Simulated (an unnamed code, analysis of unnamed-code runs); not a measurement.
# BiBr3 (C2/m): a line between two Br sites for an added hole, part 3 of 3

Aim: the energy barrier that a trapped hole meets when it moves from one Br atom to another one nearby in BiBr3 (C2/m). The model is a cell of 64 host atoms.

unnamed code; plane-wave PAW DFT, PBEsol+U; relaxation of all atoms of a supercell at fixed charge in a uniform background; PAW set soft_1.

So far. Step 3 (The hole on the first site): The largest changes of the moments are 0.89 μB on Br7, 0.00 μB on Br4 and 0.00 μB on Br6. The largest part sits on the chosen site. Step 4 (The hole on the second site): The largest changes of the moments are 0.89 μB on Br6, 0.00 μB on Br19 and 0.00 μB on Br4. The largest part sits on the chosen site.

## Step 5: Points on the line between the two structures

Level of this step: plane-wave PAW DFT, PBEsol+U; single point of a supercell at fixed charge in a uniform background; PAW set soft_1 (unnamed code).

All atoms move on the straight line between the two relaxed structures, 12.55 amu^1/2 Å long in mass-weighted terms. Each point starts from the state of the point before, once from either end, so that both localised states can be followed; the midpoint is also started with the carrier shared.

The input, A.x0500/input.yaml:

```yaml
crystal:
  lattice:
    - [7.22556468, -12.49088468, 0.07154981]
    - [7.22556468, 12.49088468, 0.07154981]
    - [-4.75998536, 0.0, 13.25448105]
  atoms:
    - { symbol: Bi, position: [0.414995, 0.084571, -7.4e-05] }
    - { symbol: Bi, position: [0.073614, 0.413387, -0.008679] }
[... 1 atom line left out ...]
    - { symbol: Br, position: [0.462124, 0.291946, 0.120804] }
[... 1 atom line left out ...]
    - { symbol: Br, position: [0.292426, 0.451316, 0.134228] }
    - { symbol: Br, position: [0.367012, 0.364903, 0.365586], spin: 1.0 }
[... 11 atom lines left out ...]
    - { symbol: Br, position: [0.217318, 0.540351, 0.382981] }
[... 5 atom lines left out ...]
    - { symbol: Bi, position: [0.420883, 0.590846, 0.511412] }
[... 27 atom lines left out ...]
    - { symbol: Br, position: [0.533986, 0.705753, 0.380615] }
[... 10 atom lines left out ...]
    - { symbol: Br, position: [0.616608, 0.61436, 0.62648] }
total_charge: 1
basis:
  ecutwfc: 420
  xc_grid: 2
hamiltonian:
  xc: pbesol
  hubbard:
    sites: [{ species: Br, l: p, u_eff: 8.0 }]
    projectors: ortho-atomic
  pseudopotentials: { kind: paw, paw: { folder: soft_1 }, xc_functional: pbe }
kpoints:
  mp_grid: { grid: [1, 1, 1] }
magnetization:
  spin_polarized: true
  initial_magnetization: 1
  spin_locking: { lock_magnetization: hard }
scf:
  occupations: { method: fermi_dirac, width: 0.01 }
  max_iter: 120
  lower_state_search: "off"
output:
  forces: true
  eigenvalues: true
  eigenstates: { localisation: true }
  write_density: true
  write_potential: true
  volumetric_format: npy
checkpoint:
  read: "../A.x0375.run"
  write: "../A.x0500.run"
  compress: false
  write_wavefunctions: true
  write_every: 100000
```

The run is started by

```console
$ dft run input.yaml --threads 8 --pin off --max-ram 17899MiB --backend cpu --events-out ev --progress --plain --runs-dir out
```

Numbers of over 12 decimals in the logs are rounded to 6 here.

The program printed:

```text
[...]
Warning: checkpoint.read: the run can stay near the saved state's solution: 64 site(s) moved relative to the saved geometry (max |Δs| = 5.797e-3 fractional); [...]
[...]
Crystal: 64 atoms, lattice volume = 2401.040 Å³
Basis set: ecut = 420 eV, 46943 PW (Γ), exchange–correlation on 200×200×192 points (8 copies of the dense FFT grid, shifted against one another)
Bands: 352, of which v1, the nominal top of the filled ones, is band 288 counted from 1 (287 counted from 0)
Symmetry: 1 space group operations
[...]
k-points: 1
[...]
Starting moments: Σ|m| = 1 μB on 1 of 64 sites; this step starts from the density that it was given
[...]
SCF iter  13: F=-327212.144692 eV  HF=-327212.144692 eV  |F-HF|=1.27e-8  |Δ(HF+E_count)|=   5.92e-8  Δρ=3.85e-7 (↑5.70e-8 ↓3.85e-7)  dr2=3.27e-9  dr2_m=9.36e-10  M=1.000 μB ∫|m|=1.077 μB  ethr=1.30e-12  ⟨swp⟩=5.0  Hψ=4117  notcnv=0
SCF 1 converged in 13 iterations: F = -327212.144692 eV  dr2 = 3.27e-9
[...]
SCF converged after 13 iterations
[...]
Magnetization: 1.0000 μB (288.0000 up, 287.0000 down)
Absolute magnetization: 1.0636 μB (∫|ρ↑−ρ↓|, with the PAW one-centre terms)
[...]
Per-site moments (μB) at R_I (Å): [(1.2253461138991e-5, 1.168062), (1.977125538182548e-5, 1.133375), (0.000687904, 1.175096), [... 61 left out ...]
Free energy (F): -327212.144692 eV
[...]
Internal energy: -327212.144692 eV  (E = F + TS)
E sigma→0 (E₀):  -327212.144692 eV
Fermi energy:    1.503468 (↑ 1.500213, ↓ 1.513954) eV
[...]
--- Forces (eV/Å), atoms counted from 1 ---
  atom   1  Bi     0.02976792     0.03910806     0.01273265
  atom   2  Bi     0.33614485    -0.71653730     0.56315612
  [... 1 atom left out ...]
  atom   4  Br    -0.01971076    -0.06014247     0.01173585
  [... 1 atom left out ...]
  atom   6  Br     0.34328110     0.50904641    -0.80827617
  atom   7  Br    -0.36870417     0.02645127    -0.55366867
  atom   8  Br    -0.04126256    -0.05627189    -0.00100277
  [... 8 atoms left out ...]
  atom  17  Bi    -0.82522946    -0.03403726     0.56599817
  [... 1 atom left out ...]
  atom  19  Br     0.01781177    -0.09999468     0.12993947
  [... 5 atoms left out ...]
  atom  25  Bi     0.40101548     0.83752449     0.30418909
  [... 25 atoms left out ...]
  atom  51  Br    -0.11758117     0.07588141     0.00320743
  [... 1 atom left out ...]
  atom  53  Br    -0.08289866    -0.03848973     0.09398087
  [... 2 atoms left out ...]
  atom  56  Br     0.05252668    -0.08926595    -0.01562277
  [... 8 atoms left out ...]
  max |Σ_I F_I| component: 1.72e-5 eV/Å
--- Band table (eV) ---
[...]
Occupation matrices written to <dir>
```

Elapsed: 54 s, on 8 threads of Arm Neoverse V2, shared host; peak memory 4.6 GiB.

States next to the filling edge at the first k-point, on the run's own zero (eigenstates.tsv). The participation number counts the atoms that a state is spread over, of 64; bands count from 0.

```csv
spin,band,energy (eV),occupation,participation,largest share on,share
down,281,-0.579,1.00,24.8,Br31,0.07
down,282,-0.549,1.00,23.7,Br45,0.07
down,283,-0.507,1.00,18.9,Br20,0.08
down,284,-0.461,1.00,19.1,Bi33,0.08
down,285,-0.353,1.00,10.7,Br6,0.23
down,286,-0.333,1.00,12.1,Br6,0.23
down,287,3.359,0.00,8.9,Bi42,0.23
down,288,3.478,0.00,3.7,Br7,0.48
down,289,3.657,0.00,7.0,Bi25,0.31
down,290,3.776,0.00,15.0,Br7,0.15
down,291,3.847,0.00,19.1,Bi1,0.10
up,282,-0.580,1.00,24.7,Br31,0.07
up,283,-0.549,1.00,23.7,Br45,0.07
up,284,-0.507,1.00,18.9,Br20,0.08
up,285,-0.461,1.00,19.2,Bi33,0.08
up,286,-0.354,1.00,10.7,Br6,0.23
up,287,-0.333,1.00,12.2,Br6,0.22
up,288,3.332,0.00,7.8,Bi42,0.26
up,289,3.633,0.00,7.3,Bi42,0.25
up,290,3.693,0.00,18.3,Bi25,0.12
up,291,3.846,0.00,19.0,Bi1,0.10
up,292,3.896,0.00,17.7,Bi42,0.11
```

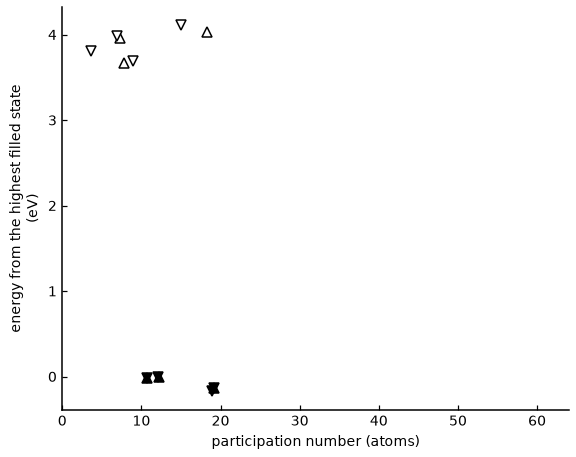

States next to the filling edge at the first k-point: energy against spread. Filled marks are occupied, open marks empty; triangles up and down are the spins.

Under PBEsol+U (8 eV) at the zone centre alone, the highest filled state is spin down, spread over 12 of 64 atoms, and the lowest empty one, 3.66 eV above it, is spin up, spread over 8 of 64 atoms.

The largest moments in the atoms' spheres: Br7 0.83, Br6 0.00, Br28 0.00, Br46 0.00, Br12 0.00, Br14 0.00 μB.

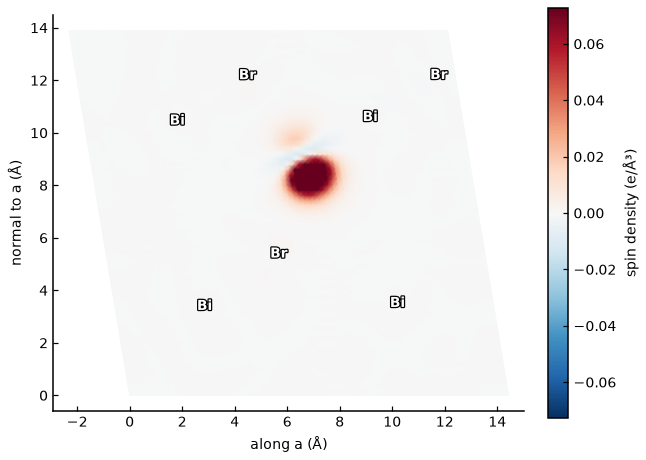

Spin density in the ac plane at fractional y = 0.427, through the centre, with atoms of Bi and Br within 0.45 Å of it.

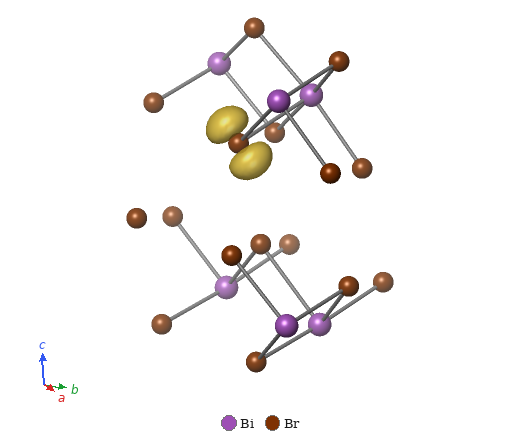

Surface of spin density = 0.12 e/Å³, which holds about 50 % of the integral of its size. Atoms within 5.5 Å of the centre are drawn. Bonds to atoms that aren't drawn are left out.

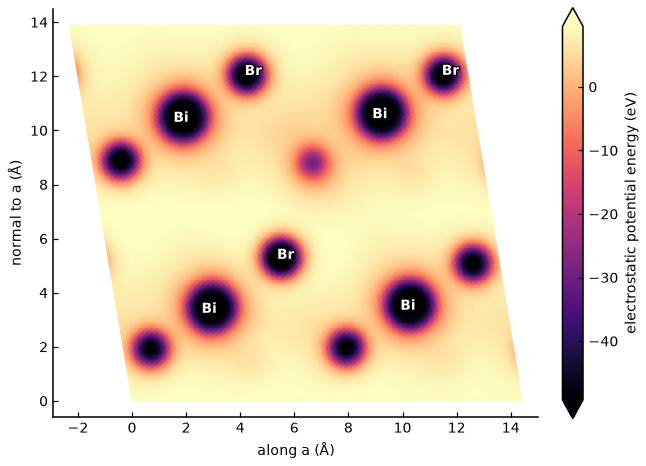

Electrostatic potential energy in the ac plane at fractional y = 0.427, through the centre, with atoms of Bi and Br within 0.45 Å of it. With pseudopotentials it is smooth inside the atoms' cores, unlike the true potential.

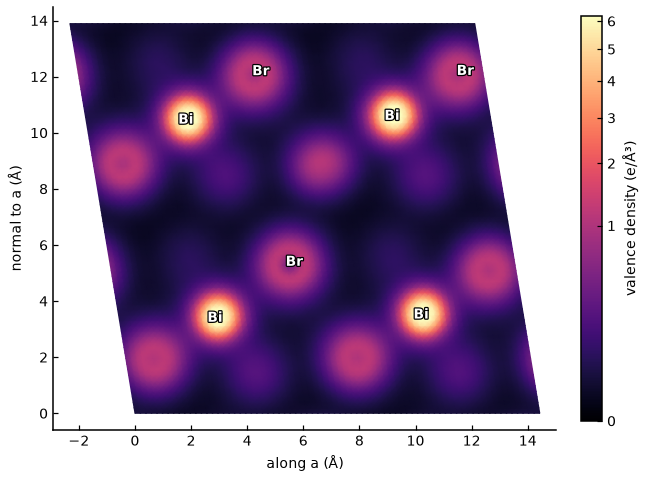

Valence density in the ac plane at fractional y = 0.427, through the centre, with atoms of Bi and Br within 0.45 Å of it. It is the smooth field of the valence electrons, not physical close to the nuclei. The colour scale is stretched toward low values.

Free energies from the first end:

```csv
started from,fraction,energy (eV),moment change on Br7 (μB),on Br6 (μB)
first site,0,0.000,0.89,0.00
first site,0.125,0.037,0.88,0.00
first site,0.25,0.141,0.86,0.00
first site,0.375,0.307,0.85,0.00
first site,0.5,0.529,0.83,0.00
first site,0.625,0.807,0.81,0.00
second site,0.875,0.076,0.00,0.87
second site,0.75,0.192,0.00,0.86
second site,0.625,0.372,0.00,0.84
second site,0.5,0.610,0.00,0.83
second site,0.375,0.903,0.00,0.81
shared,0.5,0.529,0.83,0.00
second site,1,0.035,0.00,0.89
```

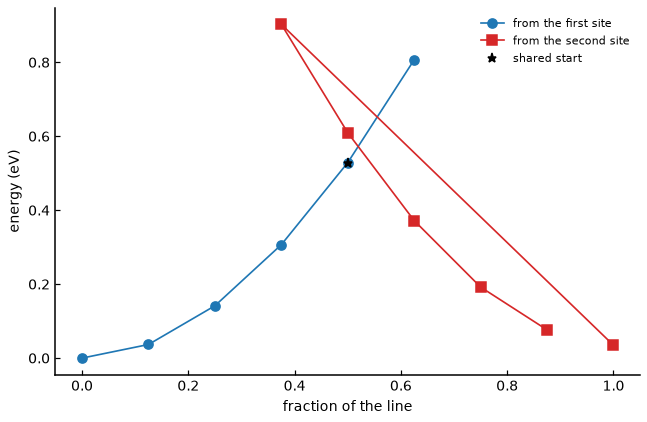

Energy along the line, for each start.

## Step 6: Summary of results

```yaml
barrier_forward: 0.57 eV
barrier_backward: 0.54 eV
distance_of_the_two_sites_without_the_carrier: 4.19 Å
carrier_at_the_midpoint: on one site
```

In words: On this line the hole must cross about 0.57 eV to hop 4.19 Å; the second site lies 0.03 eV higher, and the way back costs 0.54 eV. The top lies between computed points: the barrier is read where straight lines through the two branches cross, near a fraction of 0.52. At the midpoint the lowest state found keeps the carrier on one site, so the two localised curves cross in a cusp. This suggests weak coupling and a hop slower than the barrier alone implies, though U itself penalises the shared state. The start with the carrier shared fell onto one site. With an assumed attempt frequency of 1e13 per second the rate at 300 K would be 2e+03 per second for this barrier, if every crossing succeeded. A straight line need not be the lowest path, so the true barrier at this U can be lower, or higher if the ends can still break their symmetry. A shorter hop, 3.89 Å to Br64, was not computed. No run compares the localised hole with one spread in the band, so its binding is unknown and the barrier may exceed it. Holes in halides commonly bind two halogen atoms into a pair. A U on single atoms favours the one-atom state followed here, and no pair was tried, so these numbers may not belong to the actual polaron. The program's search for lower electronic states was switched off in all runs, so that each state is followed; none is shown to be the lowest at its structure. No image-charge correction is applied; it nearly cancels along the line while the charge stays localised. Keep in mind: gap and trapping depend on the U chosen (Br p 8.0 eV); spin–orbit coupling, which can matter with heavy atoms, is left out.

[Logs are printed without paths, hosts, clocks, repeated set-up lines and the standing remarks that a program may print on its own settings, such as how far it seeks lower states.]

[Hosts, paths, dates, database ids (printed as entryN), source tags and the programs' standing remarks are cut or masked in the printed files.]
